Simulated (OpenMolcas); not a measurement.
# Cu³⁺: multiconfigurational calculation

- system: Cu³⁺, among 3 point charges of −3 e at 1.96 Å, trigonal planar (D3h), whose field is part of the energies.
- method: state-averaged SS-CASPT2, IPEA shift 0.25, imaginary shift 0.1 hartree, closed shells 3s 3p correlated, active space 8 electrons in the shell 3d, basis ANO-RCC-VDZP, DKH2 scalar Hamiltonian, spin-orbit coupling by RASSI with atomic mean-field integrals (OpenMolcas)

**Key numbers**

| quantity | value |
| --- | --- |
| outcome | converged |
| energy of the lowest spin-free term | −1658.65596 hartree |
| energy of the lowest spin-orbit level | −1658.66272 hartree |
| CASPT2 correlation energy | −0.4236 hartree |
| largest spread among components of a term | 61.8 cm⁻¹ |
| lowest reference weight | 0.942 |
| hardware | 1 thread of Arm Neoverse V1, 24 GiB of memory available, shared host |
| wall time | 2.4 s |

**Notes**

The components of ³E, which symmetry makes degenerate, are split by 62 cm⁻¹ in CASPT2. This is an artefact; the levels of such states rest on averages and are uncertain by about as much. Limits: point charges lack covalency, field too small at true ligand charges.

**The input**
```
&GATEWAY
Coord
1

Cu 0.0 0.0 0.0
Basis=ANO-RCC-VDZP
Group=NoSym
NoMove
AngMom=0.0 0.0 0.0
AMFI
XField
3 Angstrom 0
1.960000 0.000000 0.000000 -3.000000
-0.980000 1.697410 0.000000 -3.000000
-0.980000 -1.697410 0.000000 -3.000000
&SEWARD
&RASSCF
FileOrb=start.orb
Symmetry=1
Spin=3
nActEl=8 0 0
Inactive=9
Ras2=5
CIRoot=10 10 1
SDav=10
CIMx=300
Iter=120 100
PrWF=0.3
OrbListing=Nothing
MaxOrb=0
>>> COPY $Project.JobIph JOB001
&RASSCF
FileOrb=start.orb
Symmetry=1
Spin=1
nActEl=8 0 0
Inactive=9
Ras2=5
CIRoot=15 15 1
SDav=15
CIMx=300
Iter=120 100
PrWF=0.3
OrbListing=Nothing
MaxOrb=0
>>> COPY $Project.JobIph JOB002
&RASSI
NrOfJobIphs=2 10 15
1 2 3 4 5 6 7 8 9 10
1 2 3 4 5 6 7 8 9 10 11 12 13 14 15
IphNames
JOB001
JOB002
EJob
SpinOrbit
DIPRint=1.0
SOCoupling=1000.0
Subsets=2
Property=9
'ANGMOM' 1 'ANGMOM' 2 'ANGMOM' 3 'MLTPL  1' 1 'MLTPL  1' 2 'MLTPL  1' 3
'AMFI' 1 'AMFI' 2 'AMFI' 3
SOProperty=3
'ANGMOM' 1 'ANGMOM' 2 'ANGMOM' 3
>>> COPY JOB001 $Project.JobIph
&CASPT2
Multistate=10 1 2 3 4 5 6 7 8 9 10
NoMult
Frozen=5
IPEA=0.25
Imaginary=0.1
MaxIter=60
WThr=0.0 0.3 0.05
PrWF=0.5
NoMix
>>> COPY JOB002 $Project.JobIph
&CASPT2
Multistate=15 1 2 3 4 5 6 7 8 9 10 11 12 13 14 15
NoMult
Frozen=5
IPEA=0.25
Imaginary=0.1
MaxIter=60
WThr=0.0 0.3 0.05
PrWF=0.5
NoMix
```

The file start.orb holds starting orbitals from an earlier step. A driver script formed the levels outside the program, from RASSI's spin-orbit matrix and the CASPT2 energies (for multi-state variants, the effective Hamiltonian), averaged over the components of each term or state. The log and the time are those of the CASPT2 step.

Launched with:
```bash
OMP_NUM_THREADS=1 MOLCAS_MEM=1689 MOLCAS_PROJECT=a pymolcas a.inp > a.log  # once for each step of the input, in one work folder
```

**The program's output (extracts)**
```
--- CASPT2 ---
Orbital specifications:
      -----------------------

      Symmetry species                           1
                                                 a
      Frozen orbitals                            5
      Inactive orbitals                          4
      Active orbitals                            5
      Secondary orbitals                        20
      Deleted orbitals                           0
      Number of basis functions                 34
Type of calculation                        SS-CASPT2
      Fock operator                              state-specific
      IPEA shift                                 0.25
      Real shift                                 0.00
      Imaginary shift                            0.10
      The input orbitals will be transformed to quasi-canonical
Reference energy:       -1658.2323548838
      E2 (Non-variational):      -0.4235241807
      Shift correction:          -0.0000854096
      E2 (Variational):          -0.4236095902
      Total energy:           -1658.6559644740
      Residual norm:              0.0000001073
      Reference weight:           0.94802
      Contributions to the CASPT2 correlation energy
      Active & Virtual Only:         -0.2069365502
      One Inactive Excited:          -0.1671963318
      Two Inactive Excited:          -0.0493912986
Reference energy:       -1658.2323477011
      E2 (Non-variational):      -0.4235130475
      Shift correction:          -0.0000853855
      E2 (Variational):          -0.4235984331
      Total energy:           -1658.6559461341
      Residual norm:              0.0000001073
      Reference weight:           0.94803
      Contributions to the CASPT2 correlation energy
      Active & Virtual Only:         -0.2069307180
      One Inactive Excited:          -0.1671909213
      Two Inactive Excited:          -0.0493914082
::    CASPT2 Root  1     Total energy:  -1658.65596447
::    CASPT2 Root  2     Total energy:  -1658.65594613
::    CASPT2 Root  3     Total energy:  -1658.65020869
::    CASPT2 Root  4     Total energy:  -1658.63690439
::    CASPT2 Root  5     Total energy:  -1658.63718616
::    CASPT2 Root  6     Total energy:  -1658.63957382
::    CASPT2 Root  7     Total energy:  -1658.63957415
::    CASPT2 Root  8     Total energy:  -1658.57037525
::    CASPT2 Root  9     Total energy:  -1658.52157523
::    CASPT2 Root 10     Total energy:  -1658.52157504
--- CASPT2 ---
Orbital specifications:
      -----------------------

      Symmetry species                           1
                                                 a
      Frozen orbitals                            5
      Inactive orbitals                          4
      Active orbitals                            5
      Secondary orbitals                        20
      Deleted orbitals                           0
      Number of basis functions                 34
Type of calculation                        SS-CASPT2
      Fock operator                              state-specific
      IPEA shift                                 0.25
      Real shift                                 0.00
      Imaginary shift                            0.10
      The input orbitals will be transformed to quasi-canonical
Reference energy:       -1658.1599710109
      E2 (Non-variational):      -0.4379198227
      Shift correction:          -0.0000894409
      E2 (Variational):          -0.4380092636
      Total energy:           -1658.5979802745
      Residual norm:              0.0000000649
      Reference weight:           0.94588
      Contributions to the CASPT2 correlation energy
      Active & Virtual Only:         -0.2122341957
      One Inactive Excited:          -0.1678675521
      Two Inactive Excited:          -0.0578180749
Reference energy:       -1658.1458389693
      E2 (Non-variational):      -0.4367157144
      Shift correction:          -0.0000887873
      E2 (Variational):          -0.4368045017
      Total energy:           -1658.5826434709
      Residual norm:              0.0000000594
      Reference weight:           0.94604
      Contributions to the CASPT2 correlation energy
      Active & Virtual Only:         -0.2109645761
      One Inactive Excited:          -0.1686753676
      Two Inactive Excited:          -0.0570757706
::    CASPT2 Root  1     Total energy:  -1658.59798027
::    CASPT2 Root  2     Total energy:  -1658.58264347
::    CASPT2 Root  3     Total energy:  -1658.58264330
::    CASPT2 Root  4     Total energy:  -1658.57415878
::    CASPT2 Root  5     Total energy:  -1658.57406505
::    CASPT2 Root  6     Total energy:  -1658.55862003
::    CASPT2 Root  7     Total energy:  -1658.55856615
::    CASPT2 Root  8     Total energy:  -1658.53426729
::    CASPT2 Root  9     Total energy:  -1658.53423652
::    CASPT2 Root 10     Total energy:  -1658.49805154
::    CASPT2 Root 11     Total energy:  -1658.49822769
::    CASPT2 Root 12     Total energy:  -1658.47778281
::    CASPT2 Root 13     Total energy:  -1658.47778294
::    CASPT2 Root 14     Total energy:  -1658.47257932
::    CASPT2 Root 15     Total energy:  -1658.35474980
```

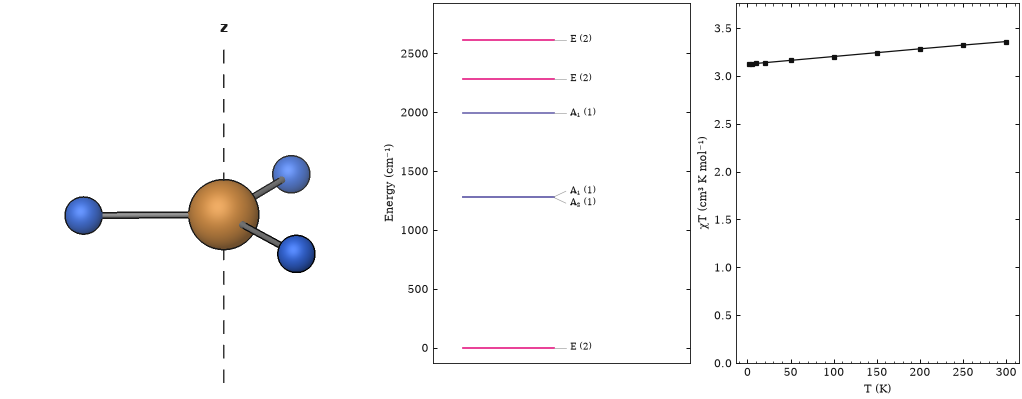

**Figure 1.** Cu³⁺ (3d⁸) among 3 point charges of −3 e at 1.96 Å, arranged as: trigonal planar (D3h), with its levels and susceptibility. Labels give the representation in O, Td, D4 or D3 as the site allows (double group for half-integer spin) where it could be assigned and, in brackets, the degeneracy; spin-free states, where drawn, share the zero of the spin-orbit levels. Powder susceptibility by Van Vleck's formula. The ground level is E, doubly degenerate, 100 % from states of spin multiplicity 3. Its principal g values are 0.00, 0.00 and 9.99, easy-axis. The next level lies at 1,280 cm⁻¹ (A₂). χT is 3.12 cm³ K mol⁻¹ at 2 K and 3.36 at 300 K, an effective moment of 5.18 μB.
